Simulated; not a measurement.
# O_i in Na₂CrO₄ by PBEsol and r²SCAN

An O interstitial, placed in a void with 9 neighbours (O_i) in Na₂CrO₄ (Cmcm), in a supercell of 56 atoms, run with PBEsol and with r²SCAN, both on PBEsol geometries, the first with 2 × 2 × 2 k-points, the second with 1 × 1 × 1 k-points. Chemical potentials are those of the pure elements in each functional. For O this is the O-rich limit, where the defect costs the least; other conditions shift all charge states alike. Each panel has its own valence edge at zero. The table lists the levels that lie inside the gap in both.

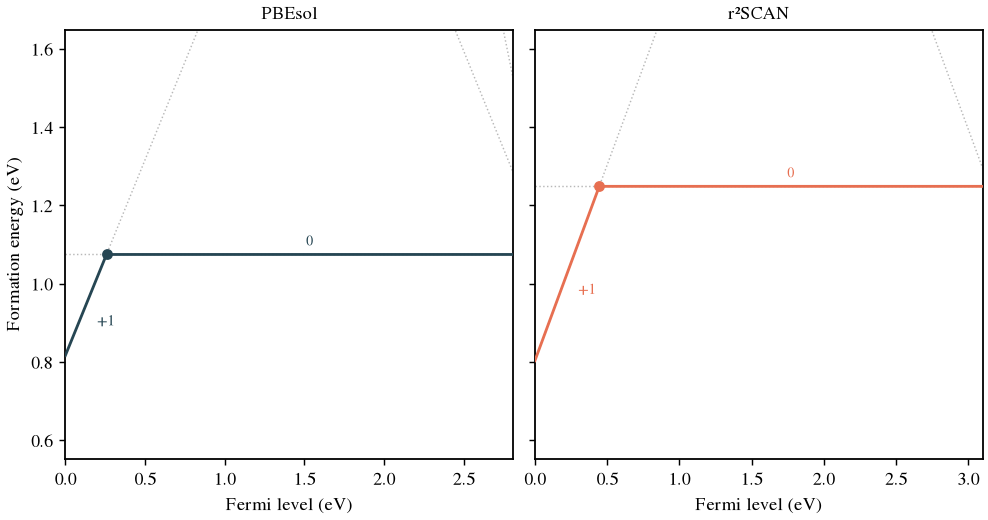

| level above the valence edge (eV) | PBEsol | r²SCAN |
| --- | --- | --- |
| ε(+1/0) | 0.26 | 0.45 |
| gap | 2.81 | 3.10 |

The gap opens from 2.81 eV in PBEsol to 3.10 eV in r²SCAN. Through the gap the lowest state goes +1 → 0 in both. ε(+1/0) moves up by 0.19 eV, counted from each one's valence edge. The k-points differ too, so differences of a tenth of an eV needn't come from the functional. Charge states from +1 to −2 were run. Charges whose carriers would sit in a band of the host aren't drawn. Only this site was run; in some charge states another one may be lower. Dotted lines continue the other charge states. The host's structure is taken as given; whether Na₂CrO₄ has it at room conditions isn't tested.

Values given without a source come from calculations.

Wall times in the study that this comes from, which may hold more runs than are used here, all on 4 threads of Arm Neoverse V2, shared host:

| run | level | formula | atoms | charge | k-mesh | cutoff | runs | wall time |
| --- | --- | --- | --- | --- | --- | --- | --- | --- |
| relaxation of atoms | PBEsol | Na16Cr8O33 | 57 | -2 to 0 | 1×1×1 | 420 eV | 2 | 2.8 to 3.4 min each |
| relaxation of atoms | PBEsol, spin-polarised | Na16Cr8O33 | 57 | -2 to +1 | 1×1×1 | 420 eV | 4 | 5.5 to 15 min each |
| relaxation of atoms | PBEsol | Na2CrO4 | 56 | 0 | 1×1×1 | 420 eV | 1 | 12 s |
| SCF and bands | PBEsol | Na2CrO4 | 14 | 0 | 6×6×4 | 420 eV | 2 | 22 s each |
| SCF, from a saved state | PBEsol | Na16Cr8O33 | 57 | -2 to 0 | 2×2×2 | 420 eV | 6 | 50 to 83 s each |
| SCF and fields at the nuclei, from a saved state | PBEsol, spin-polarised | Na16Cr8O33 | 57 | -2 to +1 | 2×2×2 | 420 eV | 4 | 1.7 to 3.3 min each |
| SCF | PBEsol | Na2CrO4 | 56 | 0 | 2×2×2 | 420 eV | 1 | 32 s |
| place-levels (post-processing) | PBEsol | Na16Cr8O33 | 57 | 0 | – | – | 1 | 0.54 s |
| SCF | r2SCAN | Na16Cr8O33 | 57 | -2 to 0 | 1×1×1 | 500 eV | 2 | 30 to 33 s each |
| SCF | r2SCAN, spin-polarised | Na16Cr8O33 | 57 | -2 to +1 | 1×1×1 | 500 eV | 4 | 83 s to 6.6 min each |
| SCF | r2SCAN | Na2CrO4 | 28 | 0 | 1×1×2 | 500 eV | 1 | 7 s |
| SCF and bands | r2SCAN | Na2CrO4 | 14 | 0 | 6×6×4 | 500 eV | 1 | 38 s |
| place-levels (post-processing) | r2SCAN | Na16Cr8O33 | 57 | 0 | – | – | 1 | 0.31 s |

Each time is that of one step. Some steps read the files of earlier runs, which need not all be listed here.
